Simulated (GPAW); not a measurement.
# The Br K edge of KBr with and without a core hole

KBr (space group Pm3̄m, No. 221), with a = 4.043 Å. Nearest to the absorbing atom are eight K at 3.50 Å and six Br at 4.04 Å. The Br K edge was computed with LDA in GPAW, from dipole transitions into the empty bands. The lines are broadened by a Gaussian of 2.52 eV full width that widens to 3.5 eV at 25 eV.

Both curves are for the same site and scaled to the same mean over the first 20 eV, so a change of the whole doesn't show. Each counts energy from its own lowest empty level.

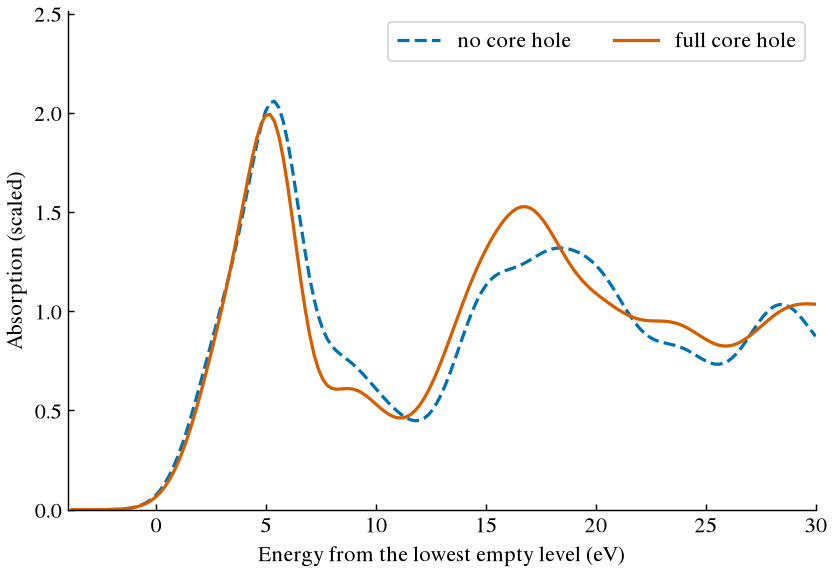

Point by point the curves differ by up to 14 % of the greatest height. A strong maximum moves from 5.3 to 5.1 eV. Only 5.7 Å part a hole from its images, so a larger cell could change the shape somewhat. KBr normally takes another structure (Fm3̄m).

Run times and hardware (GPAW, LDA, KBr, cutoff 430 eV), all on 4 MPI ranks of AMD EPYC 9R14 (Zen 4), shared host:

| run | atoms | k-mesh | spectrum's k-mesh | empty bands | core hole | wall time |
| --- | --- | --- | --- | --- | --- | --- |
| SCF | 2 | 6×6×6 | – | – | – | 3.9 s |
| core-level spectrum | 2 | 6×6×6 | 5×5×5 | 43 | – | 5 s |
| core-level spectrum | 4 | 5×5×5 | 5×5×5 | 82 | FCH | 9.8 s |
